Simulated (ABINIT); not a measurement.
# Neighbours in BaTe, shell by shell

BaTe (space group Fm3̄m, No. 225); a = 6.884 Å. Cell and atoms were relaxed with LDA in ABINIT.

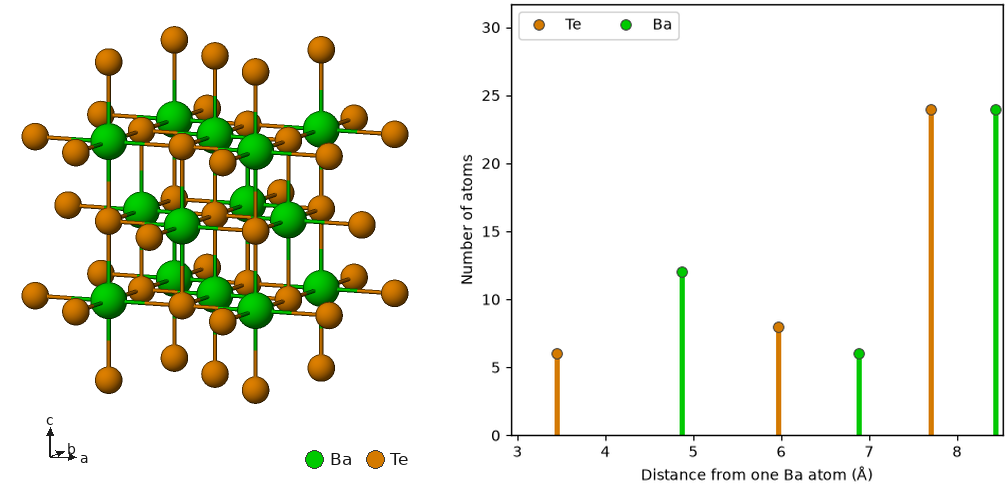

Counting outward from one Ba, the atoms come in shells: 6 Te at 3.44 Å, 12 Ba at 4.87 Å, 8 Te at 5.96 Å and 6 Ba at 6.88 Å. A pair distribution function has its peaks at these distances, each broadened by the atoms' motion. The nearest other Ba atoms lie 4.87 Å away, 1.41 times as far as the first shell.

```
distance (Å)  element  atoms
       3.442       Te      6
       4.868       Ba     12
       5.962       Te      8
       6.884       Ba      6
       7.697       Te     24
       8.432       Ba     24
```

Measured cost: 46 s on 4 MPI ranks of Arm Neoverse V1, shared host (ABINIT, relax cell and atoms, LDA, BaTe, 2 atoms, k-mesh 4×4×4, cutoff 1088.5 eV).
